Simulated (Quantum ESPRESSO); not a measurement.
**Single-point calculation of Ti**

Ti (Im-3m, 1 atom in the cell), computed with Kohn-Sham DFT of a periodic cell, PBE, SG15 PBE 1.2, no spin polarisation (Quantum ESPRESSO 7.5).

The structure derives from an entry of the Crystallography Open Database.

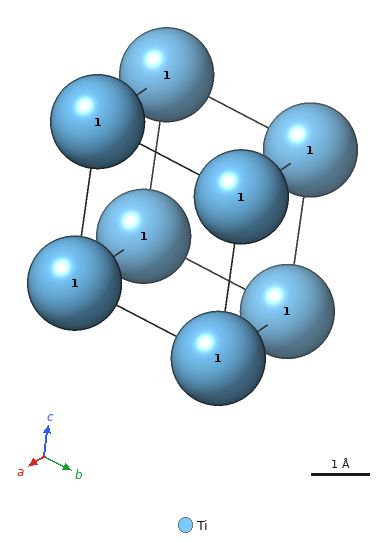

*The input geometry (spheres-only view of the cell of the calculation, seen slightly off an axis; atoms are numbered from 1 in the order of the input). An atom can appear more than once, as a periodic image.*

**The input**
```
&CONTROL
  calculation = 'scf'
  prefix = 'pwscf'
  outdir = './tmp'
  pseudo_dir = './pseudo'
  tprnfor = .true.
  tstress = .true.
  disk_io = 'nowf'
/
&SYSTEM
  ibrav = 0
  nat = 1
  ntyp = 1
  ecutwfc = 70
  nbnd = 12
  occupations = 'smearing'
  smearing = 'fd'
  degauss = 0.00367493
/
&ELECTRONS
  conv_thr = 2d-10
  electron_maxstep = 120
  mixing_beta = 0.5
/
ATOMIC_SPECIES
Ti    47.8670 Ti_ONCV_PBE-1.2.upf
CELL_PARAMETERS angstrom
  -1.6410000000    1.6410000000    1.6410000000
   1.6410000000   -1.6410000000    1.6410000000
   1.6410000000    1.6410000000   -1.6410000000
ATOMIC_POSITIONS crystal
Ti     0.0000000000    0.0000000000    0.0000000000
K_POINTS automatic
4 4 4 0 0 0
```

Launch command:
```bash
OMP_NUM_THREADS=1 mpirun -n 2 pw.x -nk 2 -in pw.in > pw.out
```

**Log**
```
This program is part of the open-source Quantum ESPRESSO suite
     for quantum simulation of materials; please cite
         "P. Giannozzi et al., J. Phys.:Condens. Matter 21 395502 (2009);
         "P. Giannozzi et al., J. Phys.:Condens. Matter 29 465901 (2017);
         "P. Giannozzi et al., J. Chem. Phys. 152 154105 (2020);
          URL
     in publications or presentations arising from this work. More details at

     Message from routine setup:
     using ibrav=0 with symmetry is DISCOURAGED, use correct ibrav instead

     K-points division:     npool     =       2
     Subspace diagonalization in iterative solution of the eigenvalue problem:
     a serial algorithm will be used

     G-vector sticks info
     --------------------
     sticks:   dense  smooth     PW     G-vecs:    dense   smooth      PW
     Sum         611     611    219                 9453     9453    2093

     Using Slab Decomposition

     bravais-lattice index     =            0
     lattice parameter (alat)  =       5.3712  a.u.
     unit-cell volume          =     119.2840 (a.u.)^3
     number of atoms/cell      =            1
     number of atomic types    =            1
     number of electrons       =        12.00
     number of Kohn-Sham states=           12
     kinetic-energy cutoff     =      70.0000  Ry
     charge density cutoff     =     280.0000  Ry
     scf convergence threshold =      2.0E-10
     mixing beta               =       0.5000
     number of iterations used =            8  plain     mixing
     Exchange-correlation= PBE
                           (   1   4   3   4   0   0   0)

     celldm(1)=   5.371160  celldm(2)=   0.000000  celldm(3)=   0.000000
     celldm(4)=   0.000000  celldm(5)=   0.000000  celldm(6)=   0.000000

     crystal axes: (cart. coord. in units of alat)
               a(1) = (  -0.577350   0.577350   0.577350 )
               a(2) = (   0.577350  -0.577350   0.577350 )
               a(3) = (   0.577350   0.577350  -0.577350 )

     reciprocal axes: (cart. coord. in units 2 pi/alat)
               b(1) = ( -0.000000  0.866025  0.866025 )
               b(2) = (  0.866025 -0.000000  0.866025 )
               b(3) = (  0.866025  0.866025  0.000000 )

     PseudoPot. # 1 for Ti read from file:
     Ti_ONCV_PBE-1.2.upf
     Pseudo is Norm-conserving, Zval = 12.0
     Generated using ONCVPSP code by D. R. Hamann
     Using radial grid of  602 points,  6 beta functions with:
                l(1) =   0
                l(2) =   0
                l(3) =   1
                l(4) =   1
                l(5) =   2
                l(6) =   2

     atomic species   valence    mass     pseudopotential
     Ti               12.00    47.86700     Ti( 1.00)

     48 Sym. Ops., with inversion, found

   Cartesian axes

     site n.     atom                  positions (alat units)
         1        Ti     tau(   1) = (   0.0000000   0.0000000   0.0000000  )

     number of k points=     8  Fermi-Dirac smearing, width (Ry)=  0.0037
                       cart. coord. in units 2pi/alat
        k(    1) = (   0.0000000   0.0000000   0.0000000), wk =   0.0312500
        k(    2) = (   0.2165064   0.2165064   0.0000000), wk =   0.3750000
        k(    3) = (  -0.4330127  -0.4330127   0.0000000), wk =   0.1875000
        k(    4) = (   0.4330127   0.2165064   0.2165064), wk =   0.7500000
        k(    5) = (   0.4330127   0.4330127   0.4330127), wk =   0.0625000
        k(    6) = (   0.0000000   0.0000000   0.4330127), wk =   0.1875000
        k(    7) = (  -0.8660254  -0.2165064  -0.2165064), wk =   0.3750000
        k(    8) = (  -0.8660254  -0.8660254  -0.8660254), wk =   0.0312500

     Dense  grid:     9453 G-vectors     FFT dimensions: (  30,  30,  30)

     Initial potential from superposition of free atoms

     starting charge      11.8903, renormalised to      12.0000
     Starting wfcs are random

     Self-consistent Calculation

     iteration #  1     ecut=    70.00 Ry     beta= 0.50
     Davidson diagonalization with overlap
     ethr =  1.00E-02,  avg # of iterations =  8.8

     Threshold (ethr) on eigenvalues was too large:
     Diagonalizing with lowered threshold

     Davidson diagonalization with overlap
     ethr =  6.62E-04,  avg # of iterations =  1.1

     total energy              =    -115.36533044 Ry
     estimated scf accuracy    <       0.07833502 Ry

     iteration #  2     ecut=    70.00 Ry     beta= 0.50
     Davidson diagonalization with overlap
     ethr =  6.53E-04,  avg # of iterations =  2.1

     total energy              =    -115.38374922 Ry
     estimated scf accuracy    <       0.00082626 Ry

     iteration #  3     ecut=    70.00 Ry     beta= 0.50
     Davidson diagonalization with overlap
     ethr =  6.89E-06,  avg # of iterations =  3.4

     total energy              =    -115.38388354 Ry
     estimated scf accuracy    <       0.00012804 Ry

     iteration #  4     ecut=    70.00 Ry     beta= 0.50
     Davidson diagonalization with overlap
     ethr =  1.07E-06,  avg # of iterations =  2.0

     total energy              =    -115.38389371 Ry
     estimated scf accuracy    <       0.00001862 Ry

     iteration #  5     ecut=    70.00 Ry     beta= 0.50
     Davidson diagonalization with overlap
     ethr =  1.55E-07,  avg # of iterations =  1.1

     total energy              =    -115.38389414 Ry
     estimated scf accuracy    <       0.00000212 Ry

     iteration #  6     ecut=    70.00 Ry     beta= 0.50
     Davidson diagonalization with overlap
     ethr =  1.77E-08,  avg # of iterations =  2.1

     total energy              =    -115.38389467 Ry
     estimated scf accuracy    <       0.00000002 Ry

     iteration #  7     ecut=    70.00 Ry     beta= 0.50
     Davidson diagonalization with overlap
     ethr =  1.52E-10,  avg # of iterations =  2.2

     total energy              =    -115.38389466 Ry
     estimated scf accuracy    <       0.00000003 Ry

     iteration #  8     ecut=    70.00 Ry     beta= 0.50
     Davidson diagonalization with overlap
     ethr =  1.52E-10,  avg # of iterations =  2.1

     End of self-consistent calculation

          k = 0.0000 0.0000 0.0000 (  1205 PWs)   bands (ev):

   -43.6019 -19.4802 -19.4802 -19.4802   7.1122  13.9550  13.9550  13.9550
    15.6806  15.6806  30.4085  30.4085

          k = 0.2165 0.2165 0.0000 (  1172 PWs)   bands (ev):

   -43.5409 -19.8037 -19.5814 -19.4820   8.9634  13.2313  13.4393  15.3307
    15.3973  15.7797  26.5796  28.6765

          k =-0.4330-0.4330 0.0000 (  1180 PWs)   bands (ev):

   -43.4792 -20.1142 -19.6809 -19.4840  10.5898  12.6059  14.0833  15.6637
    16.0062  17.1552  21.5768  26.3468

          k = 0.4330 0.2165 0.2165 (  1180 PWs)   bands (ev):

   -43.4793 -19.9968 -19.7427 -19.5454  11.2705  12.4334  12.9503  15.4918
    16.0687  17.9558  23.6297  23.6359

          k = 0.4330 0.4330 0.4330 (  1160 PWs)   bands (ev):

   -43.4700 -19.7934 -19.7934 -19.7934  12.3858  12.3858  12.3858  16.0633
    16.0633  21.9008  21.9008  22.3033

          k = 0.0000 0.0000 0.4330 (  1180 PWs)   bands (ev):

   -43.4888 -19.8158 -19.6920 -19.6920  10.3789  13.0507  14.2527  14.2527
    15.2926  16.4959  27.7150  27.7153

          k =-0.8660-0.2165-0.2165 (  1180 PWs)   bands (ev):

   -43.4362 -20.0165 -19.8004 -19.7044  11.4886  11.9834  14.1840  14.8208
    16.9824  18.9833  21.3806  24.8859

          k =-0.8660-0.8660-0.8660 (  1168 PWs)   bands (ev):

   -43.3930 -19.9173 -19.9173 -19.9173  10.9468  10.9468  16.8144  16.8144
    16.8144  21.2389  21.2389  21.2389

     the Fermi energy is    12.9822 ev

!    total energy              =    -115.38389466 Ry
     estimated scf accuracy    <          3.9E-11 Ry
     smearing contrib. (-TS)   =      -0.00218581 Ry
     internal energy E=F+TS    =    -115.38170885 Ry

     The total energy is F=E-TS. E is the sum of the following terms:
     one-electron contribution =     -40.09131667 Ry
     hartree contribution      =      23.50364580 Ry
     xc contribution           =     -14.29826877 Ry
     ewald contribution        =     -84.49576921 Ry

     convergence has been achieved in   8 iterations

     Forces acting on atoms (cartesian axes, Ry/au):

     atom    1 type  1   force =     0.00000000    0.00000000    0.00000000

     Total force =     0.000000     Total SCF correction =     0.000000

     Computing stress (Cartesian axis) and pressure

          total   stress  (Ry/bohr**3)                   (kbar)     P=      -15.89
  -0.00010799   0.00000000   0.00000000          -15.89        0.00        0.00
   0.00000000  -0.00010799   0.00000000            0.00      -15.89        0.00
   0.00000000   0.00000000  -0.00010799            0.00        0.00      -15.89

=------------------------------------------------------------------------------=
   JOB DONE.
=------------------------------------------------------------------------------=
```

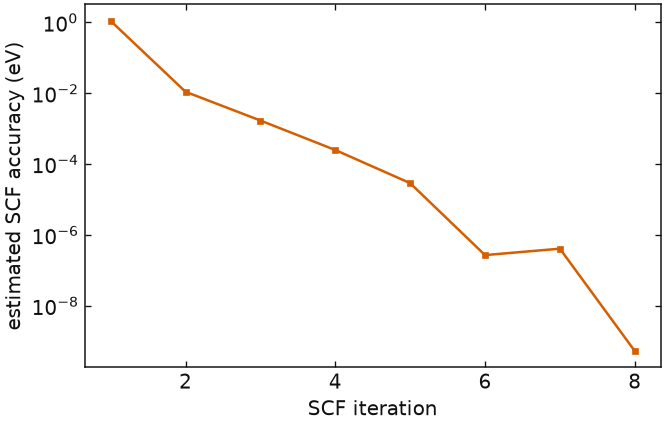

*Convergence of the self-consistent field: estimated SCF accuracy against the iteration.*

The field takes 8 iterations in all.

**Key numbers**

| quantity | value |
| --- | --- |
| outcome | converged |
| space group (tolerance 0.01 Å) | Im-3m (229) |
| electrons treated | 12 |
| free energy | −1569.8779 eV |
| Fermi energy | 12.982 eV |
| gap on the k-point mesh | none (metallic) |
| pressure | −1.59 GPa |
| largest force (length of the vector) | under 0.001 eV/Å |
| hardware | 2 threads of Arm Neoverse V2, 24 GiB of memory available, shared host |
| wall time | 1.4 s (CPU time 2.7 s) |
| peak memory | 0.1 GiB |

**Notes**

Points of doubt noted for this run: coarse mesh. The k-point mesh is coarse for a cell of this size, so the results may not be converged.
